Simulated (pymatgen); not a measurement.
# Two forms of EuSi₂ told apart by their powder lines

EuSi₂ is shown here in two structures: hexagonal P6/mmm with a = 4.052 Å and c = 4.482 Å, and tetragonal I4₁/amd with a = 4.304 Å and c = 13.650 Å. Both patterns are computed, not measured: kinematic X-ray intensities for Cu Kα radiation (1.5418 Å) from 10° to 70°, with B factors of 0.5 to 0.9 Å² and neutral spherical atoms. Lines under 1 % of the strongest are left out.

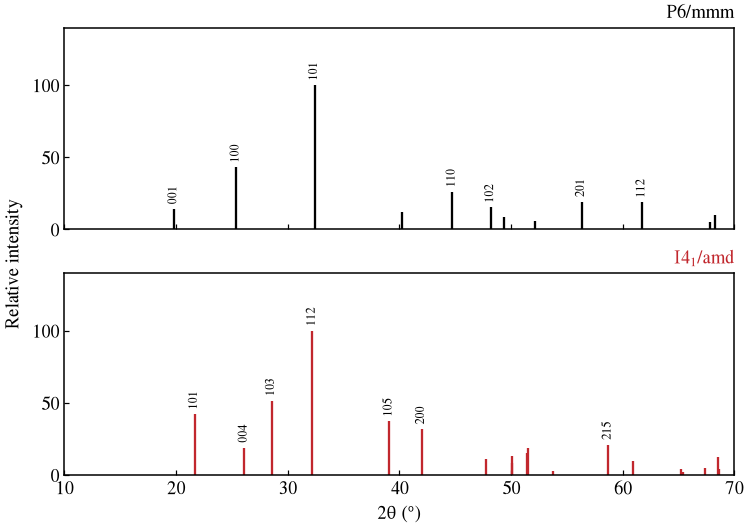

A line at 25.38° (43 %) points to P6/mmm: I4₁/amd has none within 0.6° of it. A line at 28.55° (51 %) points to I4₁/amd: P6/mmm has none within 0.6° of it. The P6/mmm form takes 21.2 Å³ an atom, the I4₁/amd form 21.1 Å³. The simulation doesn't tell which of the two is stable.

Measured cost of the runs behind these results (pymatgen, X-ray powder pattern, EuSi2): 2 runs, 1.1 s each, on 1 thread of Intel Xeon 6975P-C (Granite Rapids), shared host.
